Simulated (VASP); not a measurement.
# LaNi2As2: structure and properties in VASP, part 9 of 15

What structure and properties does PBEsol + U give LaNi2As2, and how near are they to the measured ones? The start is a computed cell from the Materials Project.

VASP 6.6.1, plane waves and PAW; the level of theory is named at each step.

Still holding for the runs below: This run allows spin, but its moments start at zero, where symmetry between the spins tends to hold them, although Ni can carry a moment. Its electron count is odd, so without a moment it is a metal by construction. A U on the itinerant d states of such a compound is hard to justify; it moves the bands at the Fermi level.

So far. Step 9 (Second relaxation): It ends with a largest force of 0.002 eV/Å and a pressure of 0.02 GPa. The volume moved by only 0.08 %, so the volume is settled. Step 10 (Density, ELF and potential (PBEsol + U)): In this run the pressure is -0.04 GPa, small enough to go on.

## Step 11: Band structure (PBEsol + U)

Level of this step: PBEsol, DFT+U (Ni d 4 eV), zero-moment start; plane waves and PAW (La, Ni, As) (VASP).

Levels along the symmetry lines show where the bands peak and cross; KPOINTS_OPT computes them in the converged potential.

Contents of INCAR:

```
SYSTEM = LaNi2As2
PREC = Accurate
ENCUT = 400
EDIFF = 1E-06
NELM = 150
ISMEAR = 1
SIGMA = 0.2
LREAL = .FALSE.
ALGO = Normal
GGA = PS
NBANDS = 38
ISPIN = 2
MAGMOM = 0 -0 -0 0 0
LDAU = .TRUE.
LDAUTYPE = 2
LDAUL = -1 2 -1
LDAUU = 0 4 0
LDAUJ = 0 0 0
LDAUPRINT = 1
LASPH = .TRUE.
LMAXMIX = 6
AMIX = 0.2
BMIX = 1E-04
AMIX_MAG = 0.8
BMIX_MAG = 1E-04
LORBIT = 11
LWAVE = .FALSE.
LCHARG = .FALSE.
KPAR = 8
```

Contents of POSCAR:

```
LaNi2As2
1.0
   -2.0421749731      2.0421749731      4.8893766889
    2.0421749731     -2.0421749731      4.8893766889
    2.0421749731      2.0421749731     -4.8893766889
La Ni As
1 2 2
Direct
    0.0000000000      0.0000000000      0.0000000000
    0.2500000000      0.7500000000      0.5000000000
    0.7500000000      0.2500000000      0.5000000000
    0.6364133079      0.6364133079      0.0000000000
    0.3635866921      0.3635866921      0.0000000000
```

Contents of KPOINTS:

```
Automatic mesh
0
Gamma
8 8 8
0 0 0
```

Contents of KPOINTS_OPT:

```
Line mode
16
Line-mode
Reciprocal
  0.00000000   0.00000000   0.00000000 GAMMA
  0.50000000  -0.50000000   0.00000000 X

  0.50000000  -0.50000000   0.00000000 X
  0.50000000  -0.50000000   0.08722659 Y

  0.50000000  -0.50000000   0.08722659 Y
  0.29361330  -0.29361330   0.29361330 S

  0.29361330  -0.29361330   0.29361330 S
  0.00000000   0.00000000   0.00000000 GAMMA

  0.00000000   0.00000000   0.00000000 GAMMA
  0.50000000   0.50000000  -0.50000000 Z

  0.50000000   0.50000000  -0.50000000 Z
  0.70638670   0.29361330  -0.29361330 S1

  0.70638670   0.29361330  -0.29361330 S1
  0.50000000   0.00000000   0.00000000 N

  0.50000000   0.00000000   0.00000000 N
  0.75000000  -0.25000000  -0.25000000 P

  0.75000000  -0.25000000  -0.25000000 P
  0.91277341   0.08722659  -0.50000000 Y1

  0.91277341   0.08722659  -0.50000000 Y1
  0.50000000   0.50000000  -0.50000000 Z

  0.50000000  -0.50000000   0.00000000 X
  0.75000000  -0.25000000  -0.25000000 P
```

Potentials, in the order of the species: La, Ni and As (PBE family, release 64).

Launch:

```
> mpirun -np 8 vasp_std
```

The program printed:

```text
[... set-up lines as in an earlier step ...]
 entering main loop
       N       E                     dE             d eps       ncg     rms          rms(c)
DAV:   1     0.276490791066E+03    0.27649E+03   -0.12992E+04  9980   0.123E+03
DAV:   2     0.598035274246E+01   -0.27051E+03   -0.23864E+03  9050   0.244E+02
DAV:   3    -0.270268580033E+02   -0.33007E+02   -0.31057E+02 10138   0.102E+02
DAV:   4    -0.288372297287E+02   -0.18104E+01   -0.17863E+01 14062   0.220E+01
DAV:   5    -0.289088784861E+02   -0.71649E-01   -0.71487E-01 13506   0.390E+00    0.145E+01
DAV:   6    -0.283962540315E+02    0.51262E+00   -0.87091E+00 13104   0.386E+01    0.930E+00
DAV:   7    -0.276667457973E+02    0.72951E+00   -0.17636E+00 12914   0.192E+01    0.608E+00
DAV:   8    -0.276738136959E+02   -0.70679E-02   -0.68528E-01 16264   0.703E+00    0.322E+00
DAV:   9    -0.275839164296E+02    0.89897E-01   -0.23698E-01 14566   0.568E+00    0.112E+00
DAV:  10    -0.275743502170E+02    0.95662E-02   -0.36035E-02 13466   0.119E+00    0.680E-01
DAV:  11    -0.275739918905E+02    0.35833E-03   -0.10216E-02 16890   0.753E-01    0.255E-01
DAV:  12    -0.275742844070E+02   -0.29252E-03   -0.26611E-03 13860   0.256E-01    0.173E-01
DAV:  13    -0.275747284995E+02   -0.44409E-03   -0.16585E-03 14660   0.229E-01    0.610E-02
DAV:  14    -0.275747565084E+02   -0.28009E-04   -0.23077E-04 14654   0.700E-02    0.537E-02
DAV:  15    -0.275747944386E+02   -0.37930E-04   -0.12304E-04 14498   0.510E-02    0.380E-02
DAV:  16    -0.275748150525E+02   -0.20614E-04   -0.15193E-04 15670   0.878E-02    0.180E-02
DAV:  17    -0.275748134616E+02    0.15909E-05   -0.27429E-05 16012   0.318E-02    0.135E-02
DAV:  18    -0.275748125529E+02    0.90876E-06   -0.34493E-06 12078   0.156E-02
   1 F= -.27574813E+02 E0= -.27575842E+02  d E =0.308797E-02  mag=    -0.0000
 Start KPOINTS_OPT (optional k-point list driver)
k-point batch [1-59\176]
       N       E                     dE             ncg
DAV:   1     0.225578853580E+05   -0.32376E+05     9958
DAV:   2     0.680797915095E+04   -0.15750E+05     9002
DAV:   3     0.491417365016E+04   -0.18938E+04    10308
DAV:   4     0.481737611174E+04   -0.96798E+02    14094
DAV:   5     0.481388382244E+04   -0.34923E+01    13068
DAV:   6     0.481375463571E+04   -0.12919E+00    14084
DAV:   7     0.481375169116E+04   -0.29446E-02    12946
DAV:   8     0.481375155511E+04   -0.13605E-03    13138
DAV:   9     0.481375154766E+04   -0.74581E-05     8264
DAV:  10     0.481375154702E+04   -0.63332E-06     7052
[...]
k-point batch [119-176\176]
       N       E                     dE             ncg
DAV:   1     0.228131578028E+05   -0.43583E+05     9832
DAV:   2     0.758488904157E+04   -0.15228E+05     8894
DAV:   3     0.578985860899E+04   -0.17950E+04    10122
DAV:   4     0.569711229675E+04   -0.92746E+02    13900
DAV:   5     0.569395316039E+04   -0.31591E+01    12786
DAV:   6     0.569382427107E+04   -0.12889E+00    13748
DAV:   7     0.569382137929E+04   -0.28918E-02    12598
DAV:   8     0.569382122039E+04   -0.15890E-03    12580
DAV:   9     0.569382121225E+04   -0.81455E-05     8352
DAV:  10     0.569382121152E+04   -0.72945E-06     6766
```

The job ended after 3.5 min (8 MPI ranks of Intel Xeon Platinum 8259CL at 2.50GHz (Skylake/Cascade Lake), shared host; peak memory 4.4 GiB).

From OUTCAR (step 11):

```text
   k-points           NKPTS =     59   k-points in BZ     NKDIM =     59   number of bands    NBANDS=     38

   NELECT =      41.0000    total number of electrons

atom =   2  type =  2  l = 2

 onsite density matrix

spin component  1

  0.9232 -0.0000 -0.0000 -0.0000  0.0000
 -0.0000  0.8639  0.0000  0.0000  0.0000
 -0.0000  0.0000  0.8785  0.0000 -0.0000
 -0.0000  0.0000  0.0000  0.8639  0.0000
  0.0000  0.0000 -0.0000  0.0000  0.8479

spin component  2

 occupancies and eigenvectors

  o =  0.8479  v =  0.0000  0.0000 -0.0000 -0.0000 -1.0000  0.0000  0.0000  0.0000  0.0000  0.0000      0.0000  0.0000  0.0000  0.0000  0.0000  0.0000  0.0000  0.0000  0.0000  0.0000
  o =  0.8479  v =  0.0000  0.0000  0.0000  0.0000  0.0000  0.0000  0.0000 -0.0000 -0.0000 -1.0000      0.0000  0.0000  0.0000  0.0000  0.0000  0.0000  0.0000  0.0000  0.0000  0.0000
  o =  0.8639  v =  0.0000  0.2642  0.0000 -0.9645  0.0000  0.0000  0.0000  0.0000  0.0000  0.0000      0.0000  0.0000  0.0000  0.0000  0.0000  0.0000  0.0000  0.0000  0.0000  0.0000
  o =  0.8639  v =  0.0000  0.9645 -0.0000  0.2642  0.0000  0.0000  0.0000  0.0000  0.0000  0.0000      0.0000  0.0000  0.0000  0.0000  0.0000  0.0000  0.0000  0.0000  0.0000  0.0000
  o =  0.8639  v =  0.0000  0.0000  0.0000  0.0000  0.0000  0.0000  0.1998  0.0000 -0.9798  0.0000      0.0000  0.0000  0.0000  0.0000  0.0000  0.0000  0.0000  0.0000  0.0000  0.0000
  o =  0.8639  v =  0.0000  0.0000  0.0000  0.0000  0.0000  0.0000  0.9798 -0.0000  0.1998  0.0000      0.0000  0.0000  0.0000  0.0000  0.0000  0.0000  0.0000  0.0000  0.0000  0.0000
  o =  0.8785  v =  0.0000  0.0000  0.0000  0.0000  0.0000  0.0000 -0.0000  1.0000  0.0000 -0.0000      0.0000  0.0000  0.0000  0.0000  0.0000  0.0000  0.0000  0.0000  0.0000  0.0000
  o =  0.8785  v =  0.0000 -0.0000  1.0000  0.0000 -0.0000  0.0000  0.0000  0.0000  0.0000  0.0000      0.0000  0.0000  0.0000  0.0000  0.0000  0.0000  0.0000  0.0000  0.0000  0.0000
  o =  0.9232  v =  0.0000  0.0000  0.0000  0.0000  0.0000  1.0000  0.0000  0.0000  0.0000  0.0000      0.0000  0.0000  0.0000  0.0000  0.0000  0.0000  0.0000  0.0000  0.0000  0.0000
  o =  0.9232  v =  1.0000  0.0000  0.0000  0.0000  0.0000  0.0000  0.0000  0.0000  0.0000  0.0000      0.0000  0.0000  0.0000  0.0000  0.0000  0.0000  0.0000  0.0000  0.0000  0.0000

atom =   3  type =  2  l = 2

 onsite density matrix

spin component  1

  0.9232 -0.0000 -0.0000 -0.0000 -0.0000
 -0.0000  0.8639  0.0000  0.0000 -0.0000
 -0.0000  0.0000  0.8785 -0.0000 -0.0000
 -0.0000  0.0000 -0.0000  0.8639  0.0000
 -0.0000 -0.0000 -0.0000  0.0000  0.8479

spin component  2

 occupancies and eigenvectors

  o =  0.8479  v =  0.0000  0.0000  0.0000  0.0000  1.0000  0.0000  0.0000  0.0000  0.0000  0.0000      0.0000  0.0000  0.0000  0.0000  0.0000  0.0000  0.0000  0.0000  0.0000  0.0000
  o =  0.8479  v =  0.0000  0.0000  0.0000  0.0000  0.0000  0.0000  0.0000 -0.0000  0.0000  1.0000      0.0000  0.0000  0.0000  0.0000  0.0000  0.0000  0.0000  0.0000  0.0000  0.0000
  o =  0.8639  v =  0.0000 -0.0290  0.0000 -0.9996  0.0000  0.0000  0.0000  0.0000  0.0000  0.0000      0.0000  0.0000  0.0000  0.0000  0.0000  0.0000  0.0000  0.0000  0.0000  0.0000
  o =  0.8639  v =  0.0000  0.9996  0.0000 -0.0290 -0.0000  0.0000  0.0000  0.0000  0.0000  0.0000      0.0000  0.0000  0.0000  0.0000  0.0000  0.0000  0.0000  0.0000  0.0000  0.0000
  o =  0.8639  v =  0.0000  0.0000  0.0000  0.0000  0.0000  0.0000  0.1378  0.0000 -0.9905  0.0000      0.0000  0.0000  0.0000  0.0000  0.0000  0.0000  0.0000  0.0000  0.0000  0.0000
  o =  0.8639  v =  0.0000  0.0000  0.0000  0.0000  0.0000  0.0000  0.9905  0.0000  0.1378 -0.0000      0.0000  0.0000  0.0000  0.0000  0.0000  0.0000  0.0000  0.0000  0.0000  0.0000
  o =  0.8785  v =  0.0000  0.0000  0.0000  0.0000  0.0000  0.0000 -0.0000  1.0000  0.0000  0.0000      0.0000  0.0000  0.0000  0.0000  0.0000  0.0000  0.0000  0.0000  0.0000  0.0000
  o =  0.8785  v =  0.0000 -0.0000  1.0000  0.0000 -0.0000  0.0000  0.0000  0.0000  0.0000  0.0000      0.0000  0.0000  0.0000  0.0000  0.0000  0.0000  0.0000  0.0000  0.0000  0.0000
  o =  0.9232  v =  0.0000  0.0000  0.0000  0.0000  0.0000  1.0000  0.0000  0.0000  0.0000  0.0000      0.0000  0.0000  0.0000  0.0000  0.0000  0.0000  0.0000  0.0000  0.0000  0.0000
  o =  0.9232  v =  1.0000  0.0000  0.0000  0.0000  0.0000  0.0000  0.0000  0.0000  0.0000  0.0000      0.0000  0.0000  0.0000  0.0000  0.0000  0.0000  0.0000  0.0000  0.0000  0.0000

 E-fermi :   9.2310

 spin component 1
 k-point     1 :       0.0000    0.0000    0.0000
  band No.  band energies     occupation
    ...
     16       7.3583      1.00000
     17       7.3583      1.00000
     18       7.4242      1.00000
     19       7.7748      1.00000
     20       8.3573      1.00000
     21       9.7328     -0.00111
     22       9.7328     -0.00111
     23      11.0304     -0.00000
     24      11.7851     -0.00000
     25      11.8950     -0.00000
    ...

 k-point     2 :       0.1250    0.0000   -0.0000
  band No.  band energies     occupation
    ...
     16       7.2561      1.00000
     17       7.3380      1.00000
     18       7.3463      1.00000
     19       7.9614      1.00000
     20       8.3284      1.00000
     21       9.4982     -0.03383
     22       9.8122     -0.00016
     23      11.2564     -0.00000
     24      11.7826     -0.00000
     25      11.8955     -0.00000
    ...

  Total        0.0023717      0.0023717     -0.0512725      0.0000000      0.0000000      0.0000000
  in kB        0.0465874      0.0465874     -1.0071537      0.0000000      0.0000000      0.0000000
  external PRESSURE =      -0.3046596 kB  Pullay stress =       0.0000000 kB

 POSITION                                       TOTAL-FORCE (eV/Angst)
 -----------------------------------------------------------------------------------
      0.00000      0.00000      0.00000         0.000000      0.000000     -0.000000
      2.04217      0.00000      2.44469         0.000000      0.000000     -0.000000
      0.00000      2.04217      2.44469         0.000000      0.000000      0.000000
      0.00000      0.00000      6.22333        -0.000000     -0.000000      0.001895
      0.00000      0.00000      3.55542        -0.000000     -0.000000     -0.001895
 -----------------------------------------------------------------------------------
    total drift:                                0.000000     -0.000000     -0.000000

  FREE ENERGIE OF THE ION-ELECTRON SYSTEM (eV)
  ---------------------------------------------------
  free  energy   TOTEN  =       -27.5748125529 eV

  energy  without entropy=      -27.5779005263  energy(sigma->0) =      -27.57584188

 magnetization (x)
# of ion       s       p       d       f       tot
--------------------------------------------------
    1        0.000  -0.000  -0.000  -0.000  -0.000
    2       -0.000  -0.000  -0.000   0.000  -0.000
    3       -0.000  -0.000  -0.000   0.000  -0.000
    4       -0.000   0.000   0.000   0.000   0.000
    5       -0.000   0.000   0.000   0.000   0.000
--------------------------------------------------
tot          0.000  -0.000  -0.000  -0.000  -0.000

[... 8 parts as in an earlier step ...]

[... 8 further parts left out ...]
```

Spin-orbit coupling is off here; with elements this heavy it splits and shifts levels by tenths of an eV or more.

Numbers from this step:

```yaml
scf_cycles: 18
bands: 38
pressure: -0.03047 GPa
```

Both spin channels agree. Electronic bands along the path, in eV, zero at the Fermi level; # counts the bands kept:

```tsv
point	#12	#13	#14	#15	#16	#17	#18	#19
Γ	-1.81	-1.46	-0.87	0.50	0.50	1.80	2.55	2.66
X	-1.92	-1.21	-1.17	-1.17	0.47	2.25	2.44	2.58
Y	-1.50	-1.30	-1.16	-1.11	0.55	2.24	2.40	2.54
S	-0.92	-0.81	-0.65	0.85	1.68	1.70	2.01	2.20
Γ	-1.81	-1.46	-0.87	0.50	0.50	1.80	2.55	2.66
Z	-1.42	-0.04	-0.01	0.67	1.92	1.92	2.04	2.14
S1	-0.92	-0.81	-0.65	0.85	1.68	1.70	2.01	2.20
N	-1.82	-0.86	0.24	0.46	0.63	1.95	2.20	2.39
P	-1.55	-1.55	-1.16	-1.16	0.15	2.36	2.36	2.58
Y1	-1.50	-1.30	-1.16	-1.11	0.55	2.24	2.40	2.54
Z	-1.42	-0.04	-0.01	0.67	1.92	1.92	2.04	2.14
jump to X	-1.92	-1.21	-1.17	-1.17	0.47	2.25	2.44	2.58
P	-1.55	-1.55	-1.16	-1.16	0.15	2.36	2.36	2.58
```

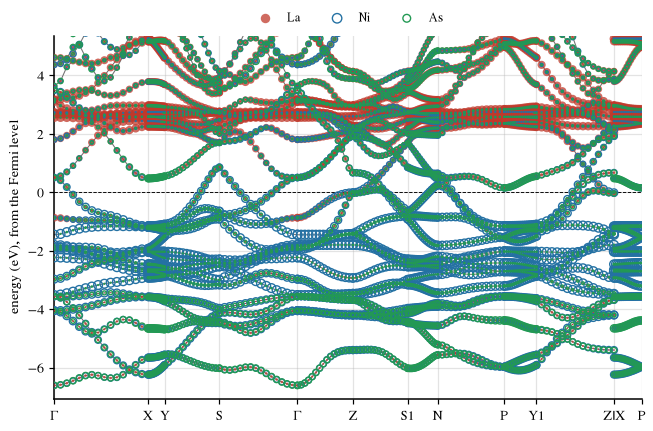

Electronic bands along the path; dots are coloured as in the legend, and their area grows with the weight.

There is no gap at this level.

(Part 9 of 15 ends here.)

[Lines on the potential files, build, host, timing and source positions are cut from VASP's logs without a mark.]

[Logs are printed without paths, hosts, clocks, repeated set-up lines and the standing remarks that a program may print on its own settings, such as how far it seeks lower states.]

[Hosts, paths, dates, database ids (printed as entryN), source tags and the programs' standing remarks are cut or masked in the printed files.]

[A measured line is paired with the nearest computed mode of its activity, which favours agreement.]

[In band tables of VASP the shares of atoms and orbitals are scaled to a sum of 1 inside the atoms' spheres.]
